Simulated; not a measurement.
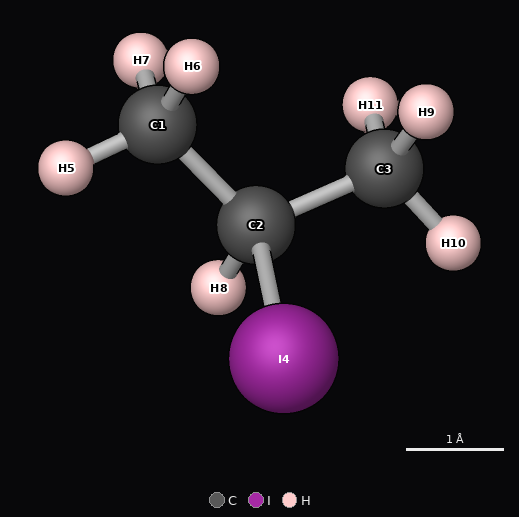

Fig. 1: The input geometry (ball-and-stick view, seen at a tilt; atoms are numbered from 1 in the order of the input).

Single-point calculation, with input and output: C$_{3}$H$_{7}$I

The run: single-point calculation of C$_{3}$H$_{7}$I, SMILES CC(C)I. Method and program: RKS PBE-QIDH (frozen core)/def2-TZVPP.

The geometry comes from this level: PBE0-D4/def2-TZVP.

**Input file**
```yaml
crystal:
  periodic: [false, false, false]
  atoms:
    - {symbol: C, position_ang: [0.028814, 0.879912, -0.947036]}
    - {symbol: C, position_ang: [-0.209082, -0.436791, -0.247896]}
    - {symbol: C, position_ang: [0.411533, -0.510637, 1.126325]}
    - {symbol: I, position_ang: [-2.344582, -0.801415, -0.098253]}
    - {symbol: H, position_ang: [-0.424857, 0.902585, -1.937978]}
    - {symbol: H, position_ang: [-0.373106, 1.712288, -0.365609]}
    - {symbol: H, position_ang: [1.107796, 1.035377, -1.059659]}
    - {symbol: H, position_ang: [0.122634, -1.269579, -0.867655]}
    - {symbol: H, position_ang: [0.022313, 0.275630, 1.776510]}
    - {symbol: H, position_ang: [0.229013, -1.473166, 1.604367]}
    - {symbol: H, position_ang: [1.494924, -0.371202, 1.037584]}
basis:
  gaussian: {orbitals: def2-TZVPP}
hamiltonian: {xc: {name: PBE-QIDH}}
```

Run on 4 threads of Arm Neoverse V2, 23 GiB of memory available, shared host.

Command:
```bash
dft run in.yaml --threads 4 --pin off --events-out ev --progress --plain --max-ram 10444MiB
```

**The program's output**
```
Functional definition: PBE-QIDH
  name "PBE-QIDH"
  cite "Brémond, Sancho-García, Pérez-Jiménez & Adamo, J. Chem. Phys. 141, 031101 (2014) doi:10.1063/1.4890314"
  cite "Perdew, Burke & Ernzerhof, Phys. Rev. Lett. 77, 3865 (1996) doi:10.1103/PhysRevLett.77.3865"
  parameter a = 3^(-1/3)
  parameter c = 1/3
  exchange = (1 - a)*pbe_x + a*exact_x
  correlation = (1 - c)*pbe_c + c*(mp2_os + mp2_ss)
1575 factors; integrals over basis functions are off by at most 1.0e-3 eV
mean field evaluation 1: about -11305.5711 eV, gradient 3.9e1 eV
mean field evaluation 2: about -11305.6670 eV, gradient 3.9e1 eV
mean field evaluation 4: about -11309.2295 eV, gradient 5.7e0 eV
mean field evaluation 8: about -11309.2960 eV, gradient 2.4e-1 eV
mean field evaluation 16: about -11309.2961 eV, gradient 1.5e-4 eV
mean field -11309.29609132 eV, -415.6089656399 hartree, gradient 3.8e-6 eV, S^2 0.000000; 0 other end points of the search recorded, 0 dependent functions left out
7 core orbitals not correlated: weight in the atoms' cores, before any rotation towards them, 1.000 or more for the frozen orbitals, at most 0.000 for the correlated occupied ones
reference -11309.29610347 eV, -415.6089660864 hartree; 18, 18 occupied and 216, 216 virtual orbitals, 1575 factors
second order -31.21365198 eV of doubles, -0.00000000 eV of singles
Total energy: -11319.70065413 eV, -415.9913262707 hartree
```

**Key numbers**

```csv
quantity,value
outcome,converged
total energy,−11319.7007 eV
mean-field energy,−11309.2961 eV
SCF solution under orbital rotations,stable
wall time,4.6 s (CPU time 17 s)
peak memory,0.68 GiB
```
